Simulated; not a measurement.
# MoH+ (quintet): the correlation ladder at distance Mo1–H2 = 5.555 Å, def2-TZVP

Aim: climb from Hartree-Fock through coupled cluster and multireference methods for MoH+ (quintet) at one geometry and basis, and see what each rung misses.

Method: def2-TZVP, core rule «outside noble gas», up to 4 orbitals frozen; program: unnamed code, Gaussian basis.

Plan: UHF; CCSD(T) on natural orbitals of UHF; CCSD(T) on UHF; CISD; CCSDT(Q) on natural orbitals of UHF; CCSDT(Q) on UHF; CASSCF and MRCISD+Q, 6 electrons in 6 orbitals; CASSCF and NEVPT2, 6 electrons in 6 orbitals; Full CI.

29 further runs of the same task are left out: 18 for a known fault of the program, 11 that didn't finish.

## Step 1: The system

The geometry derives from a PBE0/def2-TZVP stationary point (not a proven minimum). One bond is set to the value named and the two fragments are kept rigid. No spin-orbit coupling is included. Elements past krypton take def2 core potentials.

2 atoms, charge 1, spin multiplicity 5.

Atoms are counted from 1 here; the program's logs count them from 0.

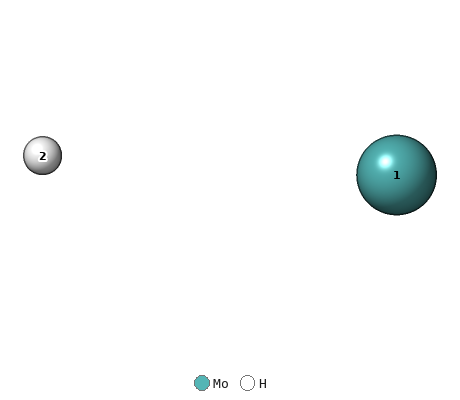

The geometry (molybdenum teal, hydrogen white); atoms are numbered from 1 in the order of the file.

In the tables R marks a restricted open-shell determinant and U an unrestricted one; 'pair' is the active space of 6 electrons in 6 orbitals; energies count from the table's Hartree-Fock row.

## Step 2: UHF

in.yaml reads:

```yaml
crystal:
  periodic: [false, false, false]
  atoms:
    - {symbol: Mo, position_ang: [0.000000, 0.000000, 0.000000]}
    - {symbol: H, position_ang: [0.000000, 0.000000, 5.555000]}
basis:
  gaussian: {orbitals: def2-TZVP}
total_charge: 1
magnetization: {spin_polarized: true, initial_magnetization: 4}
hamiltonian: {xc: hf}
output: {orbitals: {seedname: orbitals}}
```

Started as:

```sh
$ dft run in.yaml --threads 1 --pin off --events-out ev --progress --plain --max-ram 2393MiB
```

The program printed:

```text
Functional definition: HF
  name "HF"
  cite "Fock, Z. Phys. 61, 126 (1930) doi:10.1007/BF01340294"
  parent pbe
  exchange = exact_x
  correlation = 0
504 factors; their error is unknown
mean field evaluation 1: about -1831.8684 eV, gradient 2.6e1 eV
mean field evaluation 2: about -1821.1062 eV, gradient 4.0e1 eV
mean field evaluation 4: about -1829.8189 eV, gradient 2.3e1 eV
mean field evaluation 8: about -1834.1051 eV, gradient 1.1e1 eV
mean field evaluation 16: about -1844.4781 eV, gradient 1.6e-3 eV
mean field evaluation 32: about -1840.8048 eV, gradient 1.4e1 eV
mean field evaluation 64: about -1844.4781 eV, gradient 8.8e-2 eV
mean field evaluation 96: about -1843.8738 eV, gradient 4.3e-2 eV
mean field evaluation 128: about -1843.2146 eV, gradient 7.7e-1 eV
mean field evaluation 160: about -1844.1151 eV, gradient 1.2e0 eV
mean field evaluation 192: about -1842.3020 eV, gradient 1.1e0 eV
mean field -1845.91372364 eV, -67.8360781384 hartree, gradient 1.6e-5 eV, S^2 7.002007; 8 other end points of the search recorded, 0 dependent functions left out
reference -1845.91372364 eV, -67.8360781384 hartree; 9, 5 occupied and 37, 41 virtual orbitals, 504 factors
Total energy: -1845.91372364 eV, -67.8360781384 hartree
```

It took 1.2 s on 1 thread of Arm Neoverse V1, shared host.

From the report: ⟨S²⟩ of the determinant 7.002 (pure quintet: 6.00). The determinant is far from a pure spin state, so its energy mixes those of several spin states (harmless only where they are near-degenerate, as at dissociation).

## Step 3: CCSD(T) on natural orbitals of UHF

Changes to in.yaml since step 2:

```diff
@@ -8,4 +8,3 @@
 total_charge: 1
-magnetization: {spin_polarized: true, initial_magnetization: 4}
-hamiltonian: {xc: hf}
-output: {orbitals: {seedname: orbitals}}
+magnetization: {spin_polarized: false, initial_magnetization: 4}
+correlation: {method: ccsd_t, electrons: outside_noble_gas}
```

Launched as before.

The program printed (excerpt; [...] marks lines left out):

```text
Functional definition: HF
  name "HF"
  cite "Fock, Z. Phys. 61, 126 (1930) doi:10.1007/BF01340294"
  parent pbe
[...]
405 factors; integrals over basis functions are off by at most 5.9e-4 eV
[...]
mean field -1842.99402401 eV, -67.7287811562 hartree, gradient 5.2e-6 eV, S^2 6.000000; 45 other end points of the search recorded, 0 dependent functions left out
[...]
determinant -1842.99402401 eV, -67.7287811562 hartree, with singles and doubles -1844.80877096 eV, -67.7954718765 hartree
determinant -1842.99393453 eV, -67.7287778680 hartree, with singles and doubles -1844.81230785 eV, -67.7956018547 hartree
determinant -1842.46298117 eV, -67.7092656917 hartree, with singles and doubles -1844.47433851 eV, -67.7831817105 hartree
determinant -1842.46289336 eV, -67.7092624646 hartree, with singles and doubles -1844.47314842 eV, -67.7831379757 hartree
[...]
determinant -1838.20005970 eV, -67.5526062174 hartree, with singles and doubles -1845.42699008 eV, -67.8181910100 hartree
determinant -1838.20005970 eV, -67.5526062174 hartree, with singles and doubles -1847.25569658 eV, -67.8853947345 hartree
the reference fills the natural orbitals of an unrestricted determinant, so it is not stationary
unrestricted determinant -1845.91390599 eV, -67.8360848399 hartree, S^2 7.0020
4 core orbitals not correlated: weight in the atoms' cores, before any rotation towards them, 1.000 or more for the frozen orbitals, at most 0.000 for the correlated occupied ones
reference -1838.20005970 eV, -67.5526062174 hartree; 5, 1 occupied and 37, 41 virtual orbitals, 405 factors
second order -10.15818835 eV of doubles, -0.77806658 eV of singles
cycle   1  -9.05563624 eV  change    6.4e-7 eV  update   1.3e-6
[...]
cycle   7  -9.05563048 eV  change    1.6e-6 eV  update   7.0e-7
perturbative correction -0.02086311 eV, -0.0007667052 hartree
WARN: these amplitudes may be one of several solutions (largest doubles amplitude 0.04, level shift 15.32 eV)
Total energy: -1847.27655329 eV, -67.8861612046 hartree
```

Wall time 23 s (1 thread of Arm Neoverse V1, shared host).

From the report: correlation -9.0765 eV; T1 0.407; largest double amplitude 0.04. The report flags that the cluster equations may have other roots.

## Step 4: CCSD(T) on UHF

Changes to in.yaml since step 3:

```diff
@@ -8,3 +8,3 @@
 total_charge: 1
-magnetization: {spin_polarized: false, initial_magnetization: 4}
+magnetization: {spin_polarized: true, initial_magnetization: 4}
 correlation: {method: ccsd_t, electrons: outside_noble_gas}
```

The command is unchanged.

The program printed (excerpt; [...] marks lines left out):

```text
Functional definition: HF
  name "HF"
  cite "Fock, Z. Phys. 61, 126 (1930) doi:10.1007/BF01340294"
  parent pbe
[...]
405 factors; integrals over basis functions are off by at most 5.9e-4 eV
[...]
mean field -1845.91390599 eV, -67.8360848399 hartree, gradient 7.3e-6 eV, S^2 7.002007; 34 other end points of the search recorded, 0 dependent functions left out
determinant -1845.91390599 eV, -67.8360848399 hartree, with singles and doubles -1847.31238724 eV, -67.8874780779 hartree
determinant -1844.47860506 eV, -67.7833385034 hartree, with singles and doubles -1845.72227196 eV, -67.8290424189 hartree
determinant -1844.47841986 eV, -67.7833316976 hartree, with singles and doubles -1845.72236053 eV, -67.8290456738 hartree
determinant -1844.47833508 eV, -67.7833285818 hartree, with singles and doubles -1845.72230967 eV, -67.8290438048 hartree
[...]
determinant -1842.74790706 eV, -67.7197365250 hartree, with singles and doubles -1844.69096036 eV, -67.7911424170 hartree
determinant -1842.58478991 eV, -67.7137420805 hartree, with singles and doubles -1844.56475106 eV, -67.7865043107 hartree
determinant -1842.52708345 eV, -67.7116214071 hartree, with singles and doubles -1843.98933192 eV, -67.7653580474 hartree
determinant -1842.48220871 eV, -67.7099722908 hartree, with singles and doubles -1844.68925359 eV, -67.7910796942 hartree
4 core orbitals not correlated: weight in the atoms' cores, before any rotation towards them, 1.000 or more for the frozen orbitals, at most 0.000 for the correlated occupied ones
reference -1845.91390599 eV, -67.8360848399 hartree; 5, 1 occupied and 37, 41 virtual orbitals, 405 factors
second order -1.21506087 eV of doubles, -0.00000000 eV of singles
cycle   1  -1.39687058 eV  change   -1.3e-2 eV  update   3.0e-3
[...]
cycle   7  -1.39701444 eV  change    3.0e-7 eV  update   3.9e-6
perturbative correction -0.00738855 eV, -0.0002715244 hartree
Total energy: -1847.31830899 eV, -67.8876956981 hartree
```

Run time: 5.5 s. Hardware: 1 thread of Arm Neoverse V1, shared host.

From the report: ⟨S²⟩ of the determinant 7.002 (pure quintet: 6.00); correlation -1.4044 eV; T1 0.001; largest double amplitude 0.04. The determinant is far from a pure spin state, so its energy mixes those of several spin states (harmless only where they are near-degenerate, as at dissociation).

## Step 5: CISD

in.yaml reads:

```yaml
crystal:
  periodic: [false, false, false]
  atoms:
    - {symbol: Mo, position_ang: [0.000000, 0.000000, 0.000000]}
    - {symbol: H, position_ang: [0.000000, 0.000000, 5.555000]}
basis:
  gaussian: {orbitals: def2-TZVP}
total_charge: 1
magnetization: {spin_polarized: false, initial_magnetization: 4}
correlation: {active_space: {ras: {orbitals: [1, 4, 37], electrons: 6, max_holes: 2, max_particles: 2}, fixed_orbitals: true}}
```

The command is unchanged.

The program printed (excerpt; [...] marks lines left out):

```text
Functional definition: HF
  name "HF"
  cite "Fock, Z. Phys. 61, 126 (1930) doi:10.1007/BF01340294"
  parent pbe
[...]
405 factors; integrals over basis functions are off by at most 5.9e-4 eV
[...]
mean field -1842.99402401 eV, -67.7287811562 hartree, gradient 8.1e-8 eV, S^2 6.000000; 19 other end points of the search recorded, 0 dependent functions left out
reference -1842.99402401 eV, -67.7287811562 hartree; 9, 5 occupied and 37, 41 virtual orbitals, 405 factors
state -1846.35703782 eV, -67.8523696341 hartree
Total energy: -1846.35703782 eV, -67.8523696341 hartree
```

It took 7 s on 1 thread of Arm Neoverse V1, shared host.

From the report: 10,324 determinants.

## Step 6: CCSDT(Q) on natural orbitals of UHF

Changes to in.yaml since step 5:

```diff
@@ -9,2 +9,2 @@
 magnetization: {spin_polarized: false, initial_magnetization: 4}
-correlation: {active_space: {ras: {orbitals: [1, 4, 37], electrons: 6, max_holes: 2, max_particles: 2}, fixed_orbitals: true}}
+correlation: {method: ccsdt_q, electrons: outside_noble_gas}
```

Same command.

The program printed (excerpt; [...] marks lines left out):

```text
Functional definition: HF
  name "HF"
  cite "Fock, Z. Phys. 61, 126 (1930) doi:10.1007/BF01340294"
  parent pbe
[...]
635 factors; integrals over basis functions are off by at most 1.2e-7 eV
[...]
mean field -1842.99402474 eV, -67.7287811831 hartree, gradient 5.2e-6 eV, S^2 6.000000; 44 other end points of the search recorded, 0 dependent functions left out
[...]
determinant -1842.99402474 eV, -67.7287811831 hartree, with singles and doubles -1844.80880126 eV, -67.7954729899 hartree
determinant -1842.99393585 eV, -67.7287779165 hartree, with singles and doubles -1844.81247911 eV, -67.7956081483 hartree
determinant -1842.46298220 eV, -67.7092657297 hartree, with singles and doubles -1844.47418722 eV, -67.7831761509 hartree
determinant -1842.46289438 eV, -67.7092625022 hartree, with singles and doubles -1844.47306273 eV, -67.7831348266 hartree
[...]
determinant -1838.20005918 eV, -67.5526061979 hartree, with singles and doubles -1845.42697961 eV, -67.8181906252 hartree
determinant -1838.20005918 eV, -67.5526061979 hartree, with singles and doubles -1847.25568663 eV, -67.8853943687 hartree
the reference fills the natural orbitals of an unrestricted determinant, so it is not stationary
unrestricted determinant -1845.91390698 eV, -67.8360848761 hartree, S^2 7.0020
4 core orbitals not correlated: weight in the atoms' cores, before any rotation towards them, 1.000 or more for the frozen orbitals, at most 0.000 for the correlated occupied ones
reference -1838.20005918 eV, -67.5526061979 hartree; 5, 1 occupied and 37, 41 virtual orbitals, 635 factors
second order -10.15819504 eV of doubles, -0.77806532 eV of singles
cycle   1  -9.05562637 eV  change    1.1e-6 eV  update   7.7e-3
[...]
cycle  74  -9.06534138 eV  change   -3.8e-7 eV  update   6.5e-8
perturbative correction -0.00098878 eV, -0.0000363369 hartree
WARN: these amplitudes may be one of several solutions (largest doubles amplitude 0.04, level shift 15.32 eV)
Total energy: -1847.26638933 eV, -67.8857876857 hartree
```

Wall time 76 s (1 thread of Arm Neoverse V1, shared host); peak memory 0.29 GiB.

From the report: correlation -9.0663 eV; T1 0.405; largest double amplitude 0.04. The report flags that the cluster equations may have other roots.

(Part 1 of 2 ends here.)
